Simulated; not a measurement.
# An extra electron or hole in glassy Al2O3 (180 atoms)

Aim: add and remove one electron in glassy Al2O3 (180 atoms), with atoms held and relaxed, and read trapping energy and localisation.

Calculated with an electronic-structure code; Kohn-Sham DFT, PBE, PAW (set soft_1), plane waves.

### Step 1. Starting point

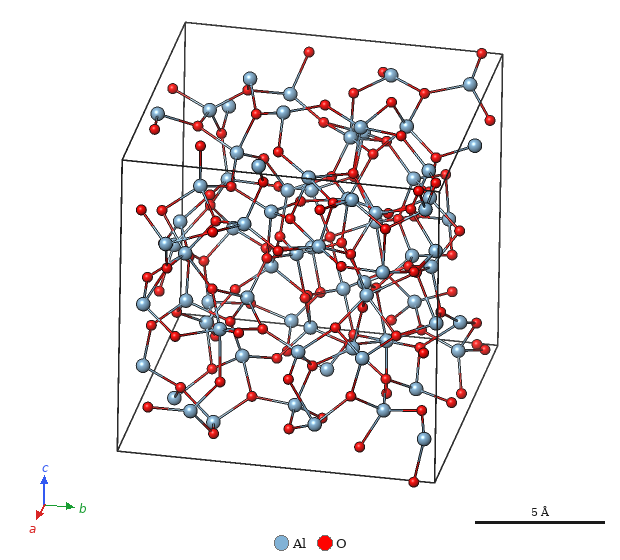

The cell as given, slightly off an axis (aluminium light blue, oxygen red). Bonds to atoms that aren't drawn are left out. Some periodic images of atoms are drawn too.

The cell holds 180 atoms: 72 Al and 108 O. Cell: a = 12.596 Å, b = 12.596 Å, c = 12.596 Å, α = 90.0°, β = 90.0°, γ = 90.0°. 180 atoms (72 Al, 108 O) placed at random at 3.05 g/cm³, melted at 4500 K for 20 ps at fixed volume with the Morse and Coulomb pair potential with partial charges (Pedone, Malavasi, Menziani, Cormack and Segre, J. Phys. Chem. B 110, 11780 (2006)). Quenched from 4500 K to 300 K at 20 K/ps and fixed volume, held 5 ps. The starting density is a measured one.

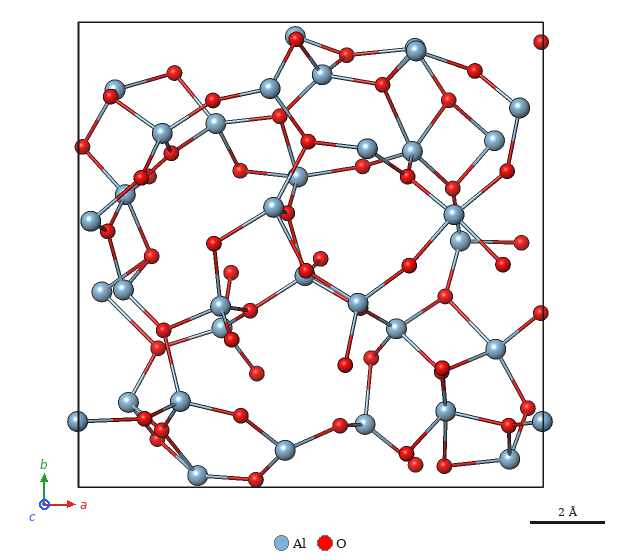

A slice 6 Å thick through the middle of the cell. Bonds to atoms that aren't drawn are left out.

Limits known from the start: The quench rate of 20 K/ps is many orders above laboratory rates, so the cell is likely richer in defects and strain than a real sample. The network of bonds at the start is that of the classical potential that made the cell, and needn't be the one that DFT or experiment would give. The Brillouin zone is sampled at Γ only, in a cell whose shortest periodic width is 13 Å.

### Step 2. Single point at the start

A single point comes first, to see the forces before anything moves.

Contents of input.yaml:

```yaml
crystal:
  lattice:
    - [12.5958, 0.0, 0.0]
    - [0.0, 12.5958, 0.0]
    - [0.0, 0.0, 12.5958]
  atoms:
    - { symbol: Al, position: [0.09844, 0.35257, 0.8387] }
    - { symbol: Al, position: [0.63482, 0.66544, 0.25388] }
    - { symbol: Al, position: [0.86758, 0.36187, 0.7569] }
    - { symbol: Al, position: [0.92127, 0.41456, 0.98736] }
    - { symbol: Al, position: [0.47199, 0.66721, 0.40301] }
    - { symbol: Al, position: [0.22901, 0.5698, 0.77552] }
    - { symbol: Al, position: [0.94924, 0.81588, 0.67912] }
    - { symbol: Al, position: [0.31596, 0.52431, 0.01444] }
    - { symbol: Al, position: [0.53604, 0.65996, 0.96498] }
    - { symbol: Al, position: [0.82184, 0.52958, 0.31438] }
    - { symbol: Al, position: [0.21902, 0.123, 0.81561] }
    - { symbol: Al, position: [0.31332, 0.93582, 0.12234] }
    - { symbol: Al, position: [0.99822, 0.14109, 0.72606] }
    - { symbol: Al, position: [0.1506, 0.92797, 0.95966] }
    - { symbol: Al, position: [0.43311, 0.25217, 0.78411] }
    - { symbol: Al, position: [0.09677, 0.42427, 0.51597] }
    - { symbol: Al, position: [0.44478, 0.07908, 0.53462] }
    - { symbol: Al, position: [0.5131, 0.41166, 0.97793] }
    - { symbol: Al, position: [0.80821, 0.58622, 0.67625] }
    - { symbol: Al, position: [0.92797, 0.06018, 0.47744] }
    - { symbol: Al, position: [0.69168, 0.52859, 0.85164] }
    - { symbol: Al, position: [0.10083, 0.62934, 0.43104] }
    - { symbol: Al, position: [0.6795, 0.186, 0.77958] }
    - { symbol: Al, position: [0.79049, 0.16323, 0.5982] }
    - { symbol: Al, position: [0.58165, 0.85669, 0.10955] }
    - { symbol: Al, position: [0.60167, 0.39572, 0.67707] }
    - { symbol: Al, position: [0.18034, 0.76117, 0.63149] }
    - { symbol: Al, position: [0.91103, 0.93986, 0.89069] }
    - { symbol: Al, position: [0.89529, 0.74541, 0.35128] }
    - { symbol: Al, position: [0.42914, 0.16404, 0.18941] }
    - { symbol: Al, position: [0.89799, 0.29668, 0.4032] }
    - { symbol: Al, position: [0.62329, 0.10449, 0.01572] }
    [... 142 atom lines left out ...]
    - { symbol: O, position: [0.20658, 0.89103, 0.39632] }
    - { symbol: O, position: [0.8942, 0.71165, 0.21624] }
    - { symbol: O, position: [0.4678, 0.84475, 0.19663] }
    - { symbol: O, position: [0.98504, 0.09097, 0.15403] }
    - { symbol: O, position: [0.00287, 0.9348, 0.99709] }
    - { symbol: O, position: [0.06912, 0.8403, 0.60198] }
kpoints:
  mp_grid: { grid: [1, 1, 1] }
hamiltonian:
  xc: pbe
  pseudopotentials: { kind: paw, paw: { folder: soft_1 } }
scf:
  occupations: { method: fixed }
output:
  forces: true
```

On the command line:

```console
dft run input.yaml --threads 4 --pin off --max-ram 15872MiB --backend cpu --events-out ev --progress --plain --runs-dir out
```

Numbers of over 12 decimals in the logs are rounded to 6 here.

Output:

```text
Engine: dft, aarch64-unknown-linux-gnu
Pseudopotentials: kind: paw
Pseudopotential: Al, paw, valence charge 3, recommended cutoff 420 eV (normal), soft_1/Al.paw
Pseudopotential: O, paw, valence charge 6, recommended cutoff 420 eV (normal), soft_1/O.paw
Functional definition: PBE
  parameter kappa = 0.804
  parameter beta = 0.066725
  exchange = pbe_x(kappa = kappa, mu = beta*pi^2/3)
  correlation = pbe_c(beta = beta)
Crystal: 180 atoms, lattice volume = 1998.376 Å³
Basis set: ecut = 420 eV, 39127 PW (Γ), exchange–correlation on 180×180×180 points (8 copies of the dense FFT grid, shifted against one another)
Bands: 612, of which v1, the nominal top of the filled ones, is band 432 counted from 1 (431 counted from 0)
Symmetry: 1 space group operations
Space group: P1 (ITA 1), of the structure as read, at distance tolerance 1.3e-4 Å
k-points: 1
Non-local potential: Al, projectors of the file, l = 0: 2, l = 1: 2, l = 2: 1
Non-local potential: O, projectors of the file, l = 0: 2, l = 1: 2, l = 2: 1
PAW form: soft (Blöchl's): semilocal exchange-correlation on the pseudo side does not see the compensation charge
PAW one-centre angular grid: Al, 110 points (default); XC on 64 Gauss nodes
PAW one-centre angular grid: O, 110 points (default); XC on 64 Gauss nodes
Initial density: superposition of atomic densities (chi_scale 0.1, normalization cell, long waves kept (reshape's long-wave potential 0.08 eV rms))
Initial wavefunctions: pseudopotential atomic-orbital guess
Functional: x = pbe(κ = 0.804, μ = 0.219515), c = pbe(β = 0.066725)
SCF iter   1: F=—  HF=-100316.588613 eV  |F-HF|=—  |Δ(HF+E_count)|=         —  Δρ=1.32e-1  dr2=3.56e2  ethr=3.10e-3  ⟨swp⟩=5.0  Hψ=1838  notcnv=0  defer=175
preconditioner: auto → Resta (q_TF=auto, 2.372 Å⁻¹)  ε∞=3.1  [insulator: Δε(μ)=5.205 eV  Ē_g=16.914 eV  n_scr=460 (ndim 8)  ℏωp=24.4 eV  f_vac=0.004  ε∞_Penn≈3.1]
SCF iter   2: F=—  HF=-100221.797175 eV  |F-HF|=—  |Δ(HF+E_count)|=    9.48e1  Δρ=4.64e-2  dr2=2.17e1  ethr=3.10e-3  ⟨swp⟩=3.0  Hψ=1098  notcnv=0  defer=175
SCF iter   3: F=—  HF=-100218.566873 eV  |F-HF|=—  |Δ(HF+E_count)|=    3.23e0  Δρ=2.31e-2  dr2=7.27e0  ethr=2.51e-3  ⟨swp⟩=2.0  Hψ=579  notcnv=0  defer=133
automatic band count: iteration 3 solves 568 bands in place of 612: the levels show a gap, and the empty bands left out lie too high to hold charge; the band table lists the bands solved (type scf.n_extra_bands for more)
SCF iter   4: F=—  HF=-100218.340596 eV  |F-HF|=—  |Δ(HF+E_count)|=   2.26e-1  Δρ=5.57e-3  dr2=4.74e-1  ethr=8.42e-4  ⟨swp⟩=3.0  Hψ=773  notcnv=0  defer=134
SCF iter   5: F=—  HF=-100218.291411 eV  |F-HF|=—  |Δ(HF+E_count)|=   4.92e-2  Δρ=1.63e-3  dr2=4.66e-2  ethr=5.48e-5  ⟨swp⟩=2.0  Hψ=918  notcnv=0  defer=134
SCF iter   6: F=—  HF=-100218.338449 eV  |F-HF|=—  |Δ(HF+E_count)|=   4.70e-2  Δρ=6.19e-4  dr2=6.86e-3  ethr=5.39e-6  ⟨swp⟩=3.0  Hψ=787  notcnv=0  defer=134
SCF iter   7: F=—  HF=-100218.342673 eV  |F-HF|=—  |Δ(HF+E_count)|=   4.22e-3  Δρ=3.29e-4  dr2=1.77e-3  ethr=7.94e-7  ⟨swp⟩=2.0  Hψ=872  notcnv=0  defer=134
SCF iter   8: F=—  HF=-100218.343086 eV  |F-HF|=—  |Δ(HF+E_count)|=   4.13e-4  Δρ=6.73e-5  dr2=9.30e-5  ethr=2.05e-7  ⟨swp⟩=2.0  Hψ=827  notcnv=0  defer=134
SCF iter   9: F=—  HF=-100218.343799 eV  |F-HF|=—  |Δ(HF+E_count)|=   7.13e-4  Δρ=4.65e-5  dr2=3.29e-5  ethr=1.08e-8  ⟨swp⟩=2.0  Hψ=999  notcnv=0  defer=133
SCF iter  10: F=—  HF=-100218.343803 eV  |F-HF|=—  |Δ(HF+E_count)|=   3.80e-6  Δρ=1.27e-5  dr2=2.87e-6  ethr=3.81e-9  ⟨swp⟩=2.0  Hψ=867  notcnv=0  defer=134
SCF iter  11: F=—  HF=-100218.343805 eV  |F-HF|=—  |Δ(HF+E_count)|=   1.82e-6  Δρ=3.44e-6  dr2=3.04e-7  ethr=3.32e-10  ⟨swp⟩=2.0  Hψ=778  notcnv=0  defer=134
SCF iter  12: F=—  HF=-100218.343805 eV  |F-HF|=—  |Δ(HF+E_count)|=   4.88e-7  Δρ=3.60e-6  dr2=1.97e-7  ethr=1.16e-11  ⟨swp⟩=4.0  Hψ=1691  notcnv=0
SCF iter  13: F=-100218.343805 eV  HF=-100218.343805 eV  |F-HF|=3.75e-9  |Δ(HF+E_count)|=   2.64e-8  Δρ=6.70e-7  dr2=7.68e-9  ethr=1.16e-11  ⟨swp⟩=2.0  Hψ=1830  notcnv=0
SCF 1 converged in 13 iterations: F = -100218.343805 eV  dr2 = 7.68e-9
  greatest PAW one-centre occupation: 0.864 electrons in one spin orbital (limit 2), on the O atom at site 136 (counted from 0), in its partial waves of l = 0
SCF converged after 13 iterations
Free energy (F): -100218.343805 eV
Harris-Foulkes:  -100218.343805 eV  (|F-HF|=3.75e-9)
Internal energy: -100218.343805 eV  (E = F + TS)
E sigma→0 (E₀):  -100218.343805 eV
Fermi energy:    5.580139 eV
--- Per-component energies (eV) ---
  E_band       = -1488.561290
  E_kinetic    = 20341.577359
  E_local      = -46736.498275  (includes V_loc(G=0)·N_el)
  E_nonlocal   = 6374.050943
  E_hartree    = 17850.871063
  E_xc         = -10575.624207
  E_vxc        = -12134.954935  (∫ρ·V_xc dr)
  E_paw        = -51458.588725  (= ΣΔE_a)
  E_vpaw       = -5034.564683  (= ΣTr[D̂ρ^β])
  E_aug_tail   = 0.085179  (compensation charges beyond the density's cutoff)
  E_ewald      = -36014.217144
  E_smearing   = -0.000000  (= −TS)
  E_closure    = -0.000000  (closes the sum)
  Σ components = -100218.343805   (vs F -100218.343805, Δ=0.00e0)
--- Forces (eV/Å), atoms counted from 1 ---
  atom   1  Al     2.02094853    -0.39992618     1.10364026
  atom   2  Al    -0.01377159    -0.45753958    -1.67962966
  atom   3  Al     0.30533194     0.43472421     1.32445864
  atom   4  Al    -0.37505640    -0.09172640     0.61265606
  atom   5  Al    -0.64907642    -0.94704766     0.38917072
  atom   6  Al     0.19242872     0.37165931     1.54850107
  atom   7  Al     1.31165562    -0.59710393     0.79110781
  atom   8  Al    -2.48273319     0.70085398     0.99820584
  atom   9  Al     0.82536055    -0.32453142    -0.98665840
  atom  10  Al    -0.18533089     0.96669634     1.34579464
  atom  11  Al     1.12998708    -1.32028093     0.24227833
  atom  12  Al    -0.75065068    -0.63065733    -1.71084253
  atom  13  Al     0.67332604     1.04227565     0.37224966
  atom  14  Al    -2.98343842    -1.38574616     1.58432592
[...]
atom 179  O      0.85488321    -0.27087600    -0.33571087
  atom 180  O     -0.35027025    -0.17842372     0.23903952
  max |Σ_I F_I| component: 3.91e-5 eV/Å
```

The job ended after 43 s (4 threads of Arm Neoverse V1, shared host; peak memory 2.8 GiB; 2.8 min of CPU time).

The r.m.s. force at the start is 0.96 eV/Å.

### Step 3. Relaxation

The atoms are relaxed in the fixed cell, aiming at the force tolerance of the input.

Contents of input.yaml:

```yaml
crystal:
  lattice:
    - [12.5958, 0.0, 0.0]
    - [0.0, 12.5958, 0.0]
    - [0.0, 0.0, 12.5958]
  atoms:
    [... the 180 atom lines of step 2 ...]
kpoints:
  mp_grid: { grid: [1, 1, 1] }
hamiltonian:
  xc: pbe
  pseudopotentials: { kind: paw, paw: { folder: soft_1 } }
scf:
  occupations: { method: fixed }
output:
  forces: true
relax:
  f_tol: 0.05
  max_steps: 120
```

Output:

```text
[...]
Crystal: 180 atoms, lattice volume = 1998.376 Å³
Basis set: ecut = 420 eV, 39127 PW (Γ), exchange–correlation on 180×180×180 points (8 copies of the dense FFT grid, shifted against one another)
Bands: 612, of which v1, the nominal top of the filled ones, is band 432 counted from 1 (431 counted from 0)
Symmetry: 1 space group operations
[...]
k-points: 1
[...]
SCF iter   1: F=—  HF=-100316.588613 eV  |F-HF|=—  |Δ(HF+E_count)|=         —  Δρ=1.32e-1  dr2=3.56e2  ethr=3.10e-3  ⟨swp⟩=5.0  Hψ=1838  notcnv=0  defer=175
[...]
SCF iter  10: F=-100218.343804 eV  HF=-100218.343803 eV  |F-HF|=9.40e-7  |Δ(HF+E_count)|=   3.76e-6  Δρ=1.25e-5  dr2=2.84e-6  ethr=3.78e-9  ⟨swp⟩=1.0  Hψ=1439  notcnv=0
SCF 1 converged in 10 iterations: F = -100218.343804 eV  dr2 = 2.84e-6
[...]
relax step   1: F+E_penalty+E_count = -100218.34380375 eV  Δ(F+E_penalty+E_count) = +0.000e0 eV  max|allowed force component| = 3.157e0 eV/Å  Δτ_max = 0.0000 Å  (10 SCF iters, dr2 threshold 6.25e-5 eV, accepted)
[... from here on, the SCF cycles and remarks between the steps are left out ...]
relax step   2: F+E_penalty+E_count = -100224.25604396 eV  Δ(F+E_penalty+E_count) = -5.912e0 eV  max|allowed force component| = 2.069e0 eV/Å  Δτ_max = 0.1239 Å  (6 SCF iters, dr2 threshold 1.00e-4 eV, accepted)
relax step   3: F+E_penalty+E_count = -100228.87787509 eV  Δ(F+E_penalty+E_count) = -4.622e0 eV  max|allowed force component| = 2.961e-1 eV/Å  Δτ_max = 0.2000 Å  (7 SCF iters, dr2 threshold 1.00e-4 eV, accepted)
relax step   4: F+E_penalty+E_count = -100229.07531129 eV  Δ(F+E_penalty+E_count) = -1.974e-1 eV  max|allowed force component| = 2.390e-1 eV/Å  Δτ_max = 0.2000 Å  (7 SCF iters, dr2 threshold 5.48e-6 eV, accepted)
relax step   5: F+E_penalty+E_count = -100229.15664753 eV  Δ(F+E_penalty+E_count) = -8.134e-2 eV  max|allowed force component| = 1.635e-1 eV/Å  Δτ_max = 0.2000 Å  (8 SCF iters, dr2 threshold 3.57e-6 eV, accepted)
relax step   6: F+E_penalty+E_count = -100229.29765826 eV  Δ(F+E_penalty+E_count) = -1.410e-1 eV  max|allowed force component| = 9.577e-2 eV/Å  Δτ_max = 0.2000 Å  (7 SCF iters, dr2 threshold 1.25e-5 eV, accepted)
relax step   7: F+E_penalty+E_count = -100229.32826744 eV  Δ(F+E_penalty+E_count) = -3.061e-2 eV  max|allowed force component| = 5.647e-2 eV/Å  Δτ_max = 0.1290 Å  (7 SCF iters, dr2 threshold 3.15e-6 eV, accepted)
relax step   8: F+E_penalty+E_count = -100229.32992790 eV  Δ(F+E_penalty+E_count) = -1.660e-3 eV  max|allowed force component| = 2.931e-2 eV/Å  Δτ_max = 0.0473 Å  (8 SCF iters, accepted)
SCF converged after 8 iterations
Free energy (F): -100229.329928 eV
[...]
Internal energy: -100229.329928 eV  (E = F + TS)
E sigma→0 (E₀):  -100229.329928 eV
Fermi energy:    5.142066 eV
[...]
--- Forces (eV/Å), atoms counted from 1 ---
  atom   1  Al    -0.00258024    -0.00754058     0.01054243
  atom   2  Al     0.00400142     0.00893889    -0.01681880
  atom   3  Al     0.01062450    -0.00874813     0.01764011
  atom   4  Al    -0.00103354    -0.00488553     0.00824488
  atom   5  Al    -0.00331084     0.00554079     0.01321148
  atom   6  Al    -0.00212207    -0.01051527    -0.00579103
  atom   7  Al    -0.00172684     0.00270193     0.00584857
  atom   8  Al    -0.00653507    -0.00248335    -0.00689332
  atom   9  Al    -0.00468224    -0.00087004     0.00936085
  atom  10  Al    -0.00539932    -0.00795656     0.00131945
  atom  11  Al    -0.00751884    -0.00754498     0.00210643
  atom  12  Al    -0.00162996     0.00878678    -0.00542451
  atom  13  Al     0.00300227    -0.00245546     0.00710113
  atom  14  Al    -0.00125380     0.00404499     0.00240402
[...]
atom 179  O      0.00114393     0.00201517    -0.00259479
  atom 180  O      0.00514745     0.00445774    -0.00101979
  max |Σ_I F_I| component: 7.35e-5 eV/Å
--- Relaxed structure (8 steps of the walk, 8 accepted, 0 SCFs on fresh bases) ---
  F+E_penalty+E_count = -100229.32992790 eV   max|allowed force component| = 2.931e-2 eV/Å
  atoms:
    - { symbol: Al, position: [0.108011, 0.346351, 0.835735] }
    - { symbol: Al, position: [0.628163, 0.676157, 0.241036] }
    - { symbol: Al, position: [0.864293, 0.358442, 0.756667] }
    - { symbol: Al, position: [0.927119, 0.416489, 0.982354] }
[...]
- { symbol: O, position: [0.068589, 0.837401, 0.605360] }
```

The job ended after 3.6 min (4 threads; peak memory 2.8 GiB; 14 min of CPU time).

The relaxation converged after 8 steps, 11.0 eV below its start, with a largest force component of 0.029 eV/Å.

(Part 1 of 4 ends here.)

[Logs are printed without paths, hosts, clocks, repeated set-up lines and the standing remarks that a program may print on its own settings, such as how far it seeks lower states.]

[Hosts, paths, dates, database ids (printed as entryN), source tags and the programs' standing remarks are cut or masked in the printed files.]
